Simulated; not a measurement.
# Geometry relaxation, with input and output: C (part 1 of 4)

- system: C (defect cell, 33 atoms in the cell)
- method: DFT PBE+D3(BJ), scalar-relativistic, plane waves, PAW, no spin polarisation

The structure derives from a Materials Project entry. It belongs to a series of runs on one base structure; here: C interstitial, charge +0, atoms relaxed. Figures and captions count atoms from 1; the log counts them from 0 in places.

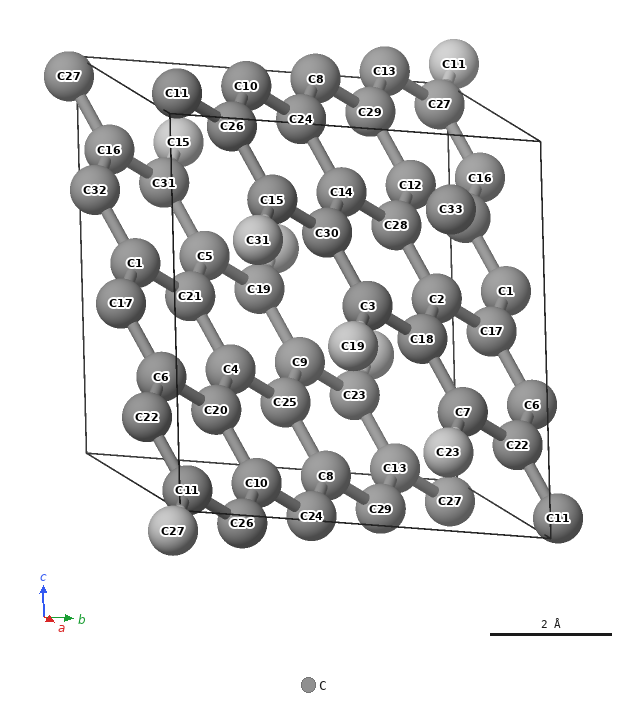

Fig. 1: The starting structure (ball-and-stick view of the cell of the calculation, seen slightly off an axis; neighbours outside the cell are drawn fainter; atoms are numbered from 1 in the order of the input).

**Input**
```yaml
crystal:
  lattice:
    - [5.6709571555, 0.0, -3.4026574436]
    - [-2.867743478, -4.9298468454, -3.3594911955]
    - [-2.867743478, 4.9298468454, -3.3594911955]
  atoms:
    - { symbol: C, position: [0.4166287368, 0.0416286019, 0.5416286019] }
    - { symbol: C, position: [0.6666287368, 0.7916286019, 0.5416286019] }
    - { symbol: C, position: [0.9166287368, 0.5416286019, 0.5416286019] }
    - { symbol: C, position: [0.4166287368, 0.2916286019, 0.2916286019] }
    - { symbol: C, position: [0.1666287368, 0.2916286019, 0.5416286019] }
    - { symbol: C, position: [0.6666287368, 0.0416286019, 0.2916286019] }
    - { symbol: C, position: [0.9166287368, 0.7916286019, 0.2916286019] }
    - { symbol: C, position: [0.4166287368, 0.5416286019, 0.0416286019] }
    - { symbol: C, position: [0.1666287368, 0.5416286019, 0.2916286019] }
    - { symbol: C, position: [0.6666287368, 0.2916286019, 0.0416286019] }
    - { symbol: C, position: [0.9166287368, 0.0416286019, 0.0416286019] }
    - { symbol: C, position: [0.4166287368, 0.7916286019, 0.7916286019] }
    - { symbol: C, position: [0.1666287368, 0.7916286019, 0.0416286019] }
    - { symbol: C, position: [0.6666287368, 0.5416286019, 0.7916286019] }
    - { symbol: C, position: [0.9166287368, 0.2916286019, 0.7916286019] }
    - { symbol: C, position: [0.1666287368, 0.0416286019, 0.7916286019] }
    - { symbol: C, position: [0.5833712632, 0.9583713981, 0.4583713981] }
    - { symbol: C, position: [0.8333712632, 0.7083713981, 0.4583713981] }
    - { symbol: C, position: [0.0833712632, 0.4583713981, 0.4583713981] }
    - { symbol: C, position: [0.5833712632, 0.2083713981, 0.2083713981] }
    - { symbol: C, position: [0.3333712632, 0.2083713981, 0.4583713981] }
    - { symbol: C, position: [0.8333712632, 0.9583713981, 0.2083713981] }
    - { symbol: C, position: [0.0833712632, 0.7083713981, 0.2083713981] }
    - { symbol: C, position: [0.5833712632, 0.4583713981, 0.9583713981] }
    - { symbol: C, position: [0.3333712632, 0.4583713981, 0.2083713981] }
    - { symbol: C, position: [0.8333712632, 0.2083713981, 0.9583713981] }
    - { symbol: C, position: [0.0833712632, 0.9583713981, 0.9583713981] }
    - { symbol: C, position: [0.5833712632, 0.7083713981, 0.7083713981] }
    - { symbol: C, position: [0.3333712632, 0.7083713981, 0.9583713981] }
    - { symbol: C, position: [0.8333712632, 0.4583713981, 0.7083713981] }
    - { symbol: C, position: [0.0833712632, 0.2083713981, 0.7083713981] }
    - { symbol: C, position: [0.3333712632, 0.9583713981, 0.7083713981] }
    - { symbol: C, position: [0.8934234478, 0.7795170175, 0.7979071514] }
basis:
  ecutwfc: 420
  xc_grid: 2
kpoints:
  mp_grid: { grid: [2, 2, 2], shift: [0.5, 0.5, 0.5] }
hamiltonian:
  xc: pbe
  dispersion: d3bj
scf:
  occupations: { method: gaussian, width: 0.02 }
output:
  forces: true
  stress: false
  eigenvalues: true
relax:
  adjacent_minimum: "off"
  f_tol: 0.02
  max_steps: 60
```

Machine: 4 threads of Intel Xeon @ 2.70GHz, 189 GiB of memory available, shared host.

Launched with:
```bash
dft run input.yaml --threads 4 --pin off --max-ram 10240MiB --backend cpu --events-out ev --progress --plain --runs-dir out
```

**What the program printed**
```
Engine: dft, x86_64-unknown-linux-gnu
Pseudopotentials: kind: paw
Pseudopotential: C, paw, valence charge 4, recommended cutoff 420 eV (normal), C.paw
Functional definition: PBE
  parameter kappa = 0.804
  parameter beta = 0.06672455060314922
  exchange = pbe_x(kappa = kappa, mu = beta*pi^2/3)
  correlation = pbe_c(beta = beta)
Crystal: 33 atoms, lattice volume = 284.053 Å³
Basis set: ecut = 420 eV, 5517 PW (Γ), exchange–correlation on 90×90×90 points (8 copies of the dense FFT grid, shifted against one another)
Bands: 99, of which v1, the nominal top of the filled ones, is band 66 counted from 1 (65 counted from 0)
Symmetry: 1 space group operations
Space group: P1 (ITA 1), of the structure as read, at distance tolerance 6.6e-5 Å
k-points: 4 of 8 (time reversal used)
Non-local potential: C, projectors of the file, l = 0: 2, l = 1: 2, l = 2: 1
PAW form: soft (Blöchl's): semilocal exchange-correlation on the pseudo side does not see the compensation charge
PAW one-centre angular grid: C, 110 points (default); XC on 64 Gauss nodes
Initial density: superposition of atomic densities (neutral atoms: chi_scale 0, normalization atom), corrected by the library's trained network
Initial wavefunctions: pseudopotential atomic-orbital guess
Functional: x = pbe(κ = 0.804, μ = 0.2195149727645171), c = pbe(β = 0.06672455060314922)
SCF iter   1: F=—  HF=-8276.640366 eV  |F-HF|=—  |Δ(HF+E_count)|=         —  Δρ=7.21e-3  dr2=2.08e-1  ethr=1.77e-3  ⟨swp⟩=7.0  Hψ=1900  notcnv=0  defer=84
preconditioner: auto → Kerker (q_TF=auto, 2.401 Å⁻¹)  [metal: Δε(μ)=0.014 eV  Ē_g=15.321 eV  σ=0.020 eV  W_gap=0.39  n_scr=74 (ndim 8)  ℏωp=25.3 eV  f_vac=0.006  D(μ)=28.86/eV (n_scr^D=388)]
SCF iter   2: F=—  HF=-8276.622444 eV  |F-HF|=—  |Δ(HF+E_count)|=   1.79e-2  Δρ=3.94e-3  dr2=7.85e-2  ethr=1.58e-4  ⟨swp⟩=2.0  Hψ=468  notcnv=0  defer=96
SCF iter   3: F=—  HF=-8276.610129 eV  |F-HF|=—  |Δ(HF+E_count)|=   1.23e-2  Δρ=8.19e-4  dr2=4.05e-3  ethr=5.94e-5  ⟨swp⟩=2.8  Hψ=558  notcnv=0  defer=100
SCF iter   4: F=—  HF=-8276.609548 eV  |F-HF|=—  |Δ(HF+E_count)|=   5.81e-4  Δρ=2.80e-4  dr2=6.03e-4  ethr=3.06e-6  ⟨swp⟩=2.8  Hψ=502  notcnv=0  defer=101
SCF iter   5: F=—  HF=-8276.609524 eV  |F-HF|=—  |Δ(HF+E_count)|=   2.42e-5  Δρ=9.60e-5  dr2=8.29e-5  ethr=4.57e-7  ⟨swp⟩=2.8  Hψ=564  notcnv=0  defer=101
SCF iter   6: F=—  HF=-8276.609533 eV  |F-HF|=—  |Δ(HF+E_count)|=   9.38e-6  Δρ=3.99e-5  dr2=1.26e-5  ethr=6.28e-8  ⟨swp⟩=2.0  Hψ=382  notcnv=0  defer=101
SCF iter   7: F=-8276.609535 eV  HF=-8276.609535 eV  |F-HF|=1.26e-7  |Δ(HF+E_count)|=   1.84e-6  Δρ=1.63e-5  dr2=1.55e-6  ethr=7.58e-9  ⟨swp⟩=19.0  Hψ=2697  notcnv=0
WARN: dispersion: an atom stands within reach of a switch of its C6 between two reference coordination numbers of its element: through that C6 alone, e_disp changes by 0.025 eV or more while the distances to its neighbours run over a stretch of 0.05 Å that contains this geometry (sites counted from 0 in the run's list of atoms or, in a supercell that it derives, in that cell's: here a list of 33) — site 32 (C): coordination number 2.966 (about 2.39 to 3.54 with every neighbour 0.05 Å farther or nearer), switch near 3.492 between the references 2.999 (weight 0.96) and 3.984 (weight 0.02), e_disp changing by some 0.03 eV. This is how the published method behaves, and the energy and the forces stay consistent. Where you compare this geometry's total energy with another's, compare their components.e_disp too, and, where the geometries are yours to choose, keep both on one side of the switch, which a site's coordination number tells: a relaxation that ends in reach of it can search the other side under relax.adjacent_minimum: search, except where no move that the cell, the constraints and the symmetry allow carries the atom there
SCF 1 converged in 7 iterations: F = -8276.609535 eV  dr2 = 1.55e-6
  greatest PAW one-centre occupation: 0.801 electrons in one spin orbital (limit 2), on the C atom at site 32 (counted from 0), in its partial waves of l = 0
relax step   1: F+E_penalty+E_count = -8276.60953487 eV  Δ(F+E_penalty+E_count) = +0.000e0 eV  max|allowed force component| = 2.618e0 eV/Å  Δτ_max = 0.0000 Å  (7 SCF iters, dr2 threshold 1.00e-5 eV, accepted)
Initial density: handed on by an earlier stage of this run
Initial wavefunctions: those handed on with the density
iter 1 solved again at ethr=6.02e-4 eV; its pass at ethr=3.10e-3 eV (dr2=7.95e-1 eV) is discarded
SCF iter   1: F=—  HF=-8277.426310 eV  |F-HF|=—  |Δ(HF+E_count)|=         —  Δρ=2.11e-2  dr2=7.97e-1  ethr=6.02e-4  ⟨swp⟩=1.0  Hψ=1427  notcnv=0  defer=103
preconditioner: auto → Kerker (q_TF=auto, 2.401 Å⁻¹)  [metal: Δε(μ)=0.016 eV  Ē_g=15.221 eV  σ=0.020 eV  W_gap=0.42  n_scr=74 (ndim 8)  ℏωp=25.3 eV  f_vac=0.008  D(μ)=31.78/eV (n_scr^D=430)]
SCF iter   2: F=—  HF=-8277.252936 eV  |F-HF|=—  |Δ(HF+E_count)|=   1.73e-1  Δρ=1.10e-2  dr2=2.25e-1  ethr=6.02e-4  ⟨swp⟩=2.5  Hψ=425  notcnv=0  defer=103
SCF iter   3: F=—  HF=-8277.187031 eV  |F-HF|=—  |Δ(HF+E_count)|=   6.59e-2  Δρ=7.17e-4  dr2=2.71e-3  ethr=1.71e-4  ⟨swp⟩=2.0  Hψ=531  notcnv=0  defer=103
SCF iter   4: F=—  HF=-8277.186758 eV  |F-HF|=—  |Δ(HF+E_count)|=   2.73e-4  Δρ=2.90e-4  dr2=6.25e-4  ethr=2.05e-6  ⟨swp⟩=2.0  Hψ=591  notcnv=0  defer=103
iter 5 did not close the SCF: its close was put off for the readings that it lacked (scf_convergence_deferred on its scf_iter line)
SCF iter   5: F=-8277.186723 eV  HF=-8277.186737 eV  |F-HF|=1.38e-5  |Δ(HF+E_count)|=   2.10e-5  Δρ=8.56e-5  dr2=4.93e-5  ethr=4.74e-7  ⟨swp⟩=2.2  Hψ=535  notcnv=0  defer=103
SCF iter   6: F=-8277.186742 eV  HF=-8277.186743 eV  |F-HF|=7.95e-7  |Δ(HF+E_count)|=   5.87e-6  Δρ=3.15e-5  dr2=6.55e-6  ethr=3.74e-8  ⟨swp⟩=14.0  Hψ=2170  notcnv=0
SCF 2 converged in 6 iterations: F = -8277.186742 eV  dr2 = 6.55e-6
[... from here on the iterations of each SCF are left out, up to the last one ...]
relax step   2: F+E_penalty+E_count = -8277.18674201 eV  Δ(F+E_penalty+E_count) = -5.772e-1 eV  max|allowed force component| = 2.304e0 eV/Å  Δτ_max = 0.1384 Å  (6 SCF iters, dr2 threshold 1.00e-4 eV, accepted)
preconditioner: auto → Resta (q_TF=auto, 2.401 Å⁻¹)  ε∞=3.8  [insulator: Δε(μ)=0.028 eV  Ē_g=15.205 eV  σ=0.020 eV  W_gap=0.68  n_scr=74 (ndim 8)  ℏωp=25.3 eV  f_vac=0.009  D(μ)=20.10/eV (n_scr^D=212)  ε∞_Penn≈3.8]
SCF 3 converged in 6 iterations: F = -8277.551400 eV  dr2 = 6.15e-7
relax step   3: F+E_penalty+E_count = -8277.55140024 eV  Δ(F+E_penalty+E_count) = -3.647e-1 eV  max|allowed force component| = 1.850e0 eV/Å  Δτ_max = 0.1542 Å  (6 SCF iters, dr2 threshold 1.00e-4 eV, accepted)
preconditioner: auto → Resta (q_TF=auto, 2.401 Å⁻¹)  ε∞=3.7  [insulator: Δε(μ)=0.032 eV  Ē_g=15.303 eV  σ=0.020 eV  W_gap=0.74  n_scr=74 (ndim 8)  ℏωp=25.3 eV  f_vac=0.005  D(μ)=17.53/eV (n_scr^D=182)  ε∞_Penn≈3.7]
SCF 4 converged in 6 iterations: F = -8277.751219 eV  dr2 = 7.37e-7
relax step   4: F+E_penalty+E_count = -8277.75121893 eV  Δ(F+E_penalty+E_count) = -1.998e-1 eV  max|allowed force component| = 1.288e0 eV/Å  Δτ_max = 0.2000 Å  (6 SCF iters, dr2 threshold 1.00e-4 eV, accepted)
preconditioner: auto → Resta (q_TF=auto, 2.401 Å⁻¹)  ε∞=3.7  [insulator: Δε(μ)=0.024 eV  Ē_g=15.283 eV  σ=0.020 eV  W_gap=0.60  n_scr=74 (ndim 8)  ℏωp=25.3 eV  f_vac=0.006  D(μ)=19.71/eV (n_scr^D=212)  ε∞_Penn≈3.7]
preconditioner: auto → Kerker (q_TF=auto, 2.401 Å⁻¹)  [metal: Δε(μ)=0.014 eV  Ē_g=15.284 eV  σ=0.020 eV  W_gap=0.38  n_scr=74 (ndim 8)  ℏωp=25.3 eV  f_vac=0.005  D(μ)=24.88/eV (n_scr^D=310)]
SCF 5 converged in 6 iterations: F = -8277.851551 eV  dr2 = 4.93e-6
relax step   5: F+E_penalty+E_count = -8277.85155130 eV  Δ(F+E_penalty+E_count) = -1.003e-1 eV  max|allowed force component| = 1.108e0 eV/Å  Δτ_max = 0.2000 Å  (6 SCF iters, dr2 threshold 1.00e-4 eV, accepted)
preconditioner: auto → Resta (q_TF=auto, 2.401 Å⁻¹)  ε∞=3.7  [insulator: Δε(μ)=0.143 eV  Ē_g=15.277 eV  σ=0.020 eV  W_gap=1.00  n_scr=74 (ndim 8)  ℏωp=25.3 eV  f_vac=0.008  D(μ)=0.00/eV (n_scr^D=0)  ε∞_Penn≈3.7]
SCF 6 converged in 6 iterations: F = -8277.937739 eV  dr2 = 5.16e-7
relax step   6: F+E_penalty+E_count = -8277.93773888 eV  Δ(F+E_penalty+E_count) = -8.619e-2 eV  max|allowed force component| = 1.583e0 eV/Å  Δτ_max = 0.1893 Å  (6 SCF iters, dr2 threshold 1.00e-4 eV, accepted)
preconditioner: auto → Resta (q_TF=auto, 2.401 Å⁻¹)  ε∞=3.7  [insulator: Δε(μ)=0.107 eV  Ē_g=15.312 eV  σ=0.020 eV  W_gap=1.00  n_scr=74 (ndim 8)  ℏωp=25.3 eV  f_vac=0.010  D(μ)=0.03/eV (n_scr^D=0)  ε∞_Penn≈3.7]
SCF 7 converged in 6 iterations: F = -8278.104306 eV  dr2 = 2.68e-7
relax step   7: F+E_penalty+E_count = -8278.10430553 eV  Δ(F+E_penalty+E_count) = -1.666e-1 eV  max|allowed force component| = 1.185e0 eV/Å  Δτ_max = 0.1150 Å  (6 SCF iters, dr2 threshold 1.00e-4 eV, accepted)
preconditioner: auto → Resta (q_TF=auto, 2.401 Å⁻¹)  ε∞=3.7  [insulator: Δε(μ)=0.143 eV  Ē_g=15.406 eV  σ=0.020 eV  W_gap=1.00  n_scr=74 (ndim 8)  ℏωp=25.3 eV  f_vac=0.011  D(μ)=0.00/eV (n_scr^D=0)  ε∞_Penn≈3.7]
SCF 8 converged in 6 iterations: F = -8278.329178 eV  dr2 = 2.32e-5
relax step   8: F+E_penalty+E_count = -8278.32917788 eV  Δ(F+E_penalty+E_count) = -2.249e-1 eV  max|allowed force component| = 4.433e-1 eV/Å  Δτ_max = 0.2000 Å  (6 SCF iters, dr2 threshold 1.00e-4 eV, accepted)
preconditioner: auto → Resta (q_TF=auto, 2.401 Å⁻¹)  ε∞=3.7  [insulator: Δε(μ)=0.399 eV  Ē_g=15.379 eV  σ=0.020 eV  W_gap=1.00  n_scr=74 (ndim 8)  ℏωp=25.3 eV  f_vac=0.008  D(μ)=0.00/eV (n_scr^D=0)  ε∞_Penn≈3.7]
SCF 9 converged in 6 iterations: F = -8278.081742 eV  dr2 = 7.37e-7
relax step   9: F+E_penalty+E_count = -8278.08174156 eV  Δ(F+E_penalty+E_count) = +2.474e-1 eV  max|allowed force component| = 1.117e0 eV/Å  Δτ_max = 0.2000 Å  (6 SCF iters, dr2 threshold 2.75e-5 eV, rejected (line search))
preconditioner: auto → Resta (q_TF=auto, 2.401 Å⁻¹)  ε∞=3.7  [insulator: Δε(μ)=0.314 eV  Ē_g=15.394 eV  σ=0.020 eV  W_gap=1.00  n_scr=74 (ndim 8)  ℏωp=25.3 eV  f_vac=0.009  D(μ)=0.00/eV (n_scr^D=0)  ε∞_Penn≈3.7]
SCF 10 converged in 7 iterations: F = -8278.355172 eV  dr2 = 2.63e-8
relax step  10: F+E_penalty+E_count = -8278.35517220 eV  Δ(F+E_penalty+E_count) = -2.599e-2 eV  max|allowed force component| = 2.395e-1 eV/Å  Δτ_max = 0.0548 Å  (7 SCF iters, accepted)
preconditioner: auto → Resta (q_TF=auto, 2.401 Å⁻¹)  ε∞=3.7  [insulator: Δε(μ)=0.231 eV  Ē_g=15.380 eV  σ=0.020 eV  W_gap=1.00  n_scr=74 (ndim 8)  ℏωp=25.3 eV  f_vac=0.008  D(μ)=0.00/eV (n_scr^D=0)  ε∞_Penn≈3.7]
SCF 11 converged in 6 iterations: F = -8278.351623 eV  dr2 = 3.68e-8
relax step  11: F+E_penalty+E_count = -8278.35162323 eV  Δ(F+E_penalty+E_count) = +3.549e-3 eV  max|allowed force component| = 2.589e-1 eV/Å  Δτ_max = 0.0415 Å  (6 SCF iters, dr2 threshold 8.04e-6 eV, rejected (line search))
preconditioner: auto → Resta (q_TF=auto, 2.401 Å⁻¹)  ε∞=3.7  [insulator: Δε(μ)=0.246 eV  Ē_g=15.383 eV  σ=0.020 eV  W_gap=1.00  n_scr=74 (ndim 8)  ℏωp=25.3 eV  f_vac=0.008  D(μ)=0.00/eV (n_scr^D=0)  ε∞_Penn≈3.7]
SCF 12 converged in 6 iterations: F = -8278.361423 eV  dr2 = 1.09e-8
relax step  12: F+E_penalty+E_count = -8278.36142255 eV  Δ(F+E_penalty+E_count) = -6.250e-3 eV  max|allowed force component| = 2.806e-2 eV/Å  Δτ_max = 0.0200 Å  (6 SCF iters, accepted)
SCF iter   1: F=—  HF=-8278.361768 eV  |F-HF|=—  |Δ(HF+E_count)|=         —  Δρ=5.04e-4  dr2=4.45e-4  ethr=4.44e-6  ⟨swp⟩=2.0  Hψ=734  notcnv=0  defer=103
preconditioner: auto → Resta (q_TF=auto, 2.401 Å⁻¹)  ε∞=3.7  [insulator: Δε(μ)=0.246 eV  Ē_g=15.382 eV  σ=0.020 eV  W_gap=1.00  n_scr=74 (ndim 8)  ℏωp=25.3 eV  f_vac=0.008  D(μ)=0.00/eV (n_scr^D=0)  ε∞_Penn≈3.7]
SCF iter   2: F=—  HF=-8278.361662 eV  |F-HF|=—  |Δ(HF+E_count)|=   1.06e-4  Δρ=2.14e-4  dr2=6.67e-5  ethr=3.37e-7  ⟨swp⟩=2.2  Hψ=581  notcnv=0  defer=103
SCF iter   3: F=—  HF=-8278.361514 eV  |F-HF|=—  |Δ(HF+E_count)|=   1.48e-4  Δρ=3.81e-5  dr2=1.94e-6  ethr=5.06e-8  ⟨swp⟩=2.0  Hψ=489  notcnv=0  defer=103
SCF iter   4: F=—  HF=-8278.361514 eV  |F-HF|=—  |Δ(HF+E_count)|=   1.56e-7  Δρ=8.27e-6  dr2=1.61e-7  ethr=1.47e-9  ⟨swp⟩=2.0  Hψ=503  notcnv=0  defer=103
iter 5 did not close the SCF: its close was put off for the readings that it lacked (scf_convergence_deferred on its scf_iter line)
SCF iter   5: F=-8278.361514 eV  HF=-8278.361514 eV  |F-HF|=2.88e-9  |Δ(HF+E_count)|=   3.51e-8  Δρ=1.28e-6  dr2=5.41e-9  ethr=1.22e-10  ⟨swp⟩=2.0  Hψ=557  notcnv=0  defer=103
SCF iter   6: F=-8278.361514 eV  HF=-8278.361514 eV  |F-HF|=2.86e-10  |Δ(HF+E_count)|=   3.69e-9  Δρ=2.82e-7  dr2=2.97e-10  ethr=4.10e-12  ⟨swp⟩=7.5  Hψ=1499  notcnv=0
SCF 13 converged in 6 iterations: F = -8278.361514 eV  dr2 = 2.97e-10
relax step  13: F+E_penalty+E_count = -8278.36151380 eV  Δ(F+E_penalty+E_count) = -9.125e-5 eV  max|allowed force component| = 1.049e-2 eV/Å  Δτ_max = 0.0030 Å  (6 SCF iters, accepted)
```
